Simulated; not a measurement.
# CoCu₂SnS₄: which moments are parallel?

CoCu₂SnS₄, tetragonal, space group I4̄2m (No. 121). Collinear spins, PBEsol+U. Arrows show the moments; their direction in space is only a way to draw them. Other atoms are drawn small. Thin lines mark a cell that repeats in the calculation.

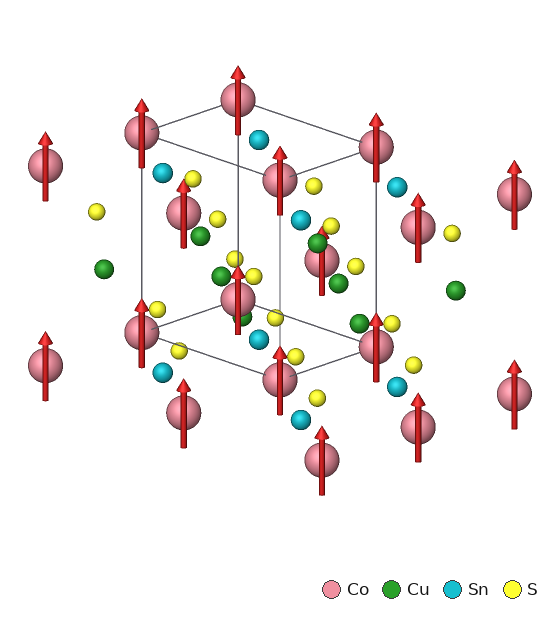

The Co atoms carry 2.40 μB each, as the program attributes them to the atoms. The cell that ran holds one such atom, so the moments of all Co atoms are parallel by construction. One run doesn't tell whether another order has a lower energy.

The run (SCF, PBEsol+U, spin-polarised, CoCu2SnS4, 8 atoms, k-mesh 8×8×8, cutoff 420 eV) took 1.7 min on 4 threads of Arm Neoverse N1, shared host.
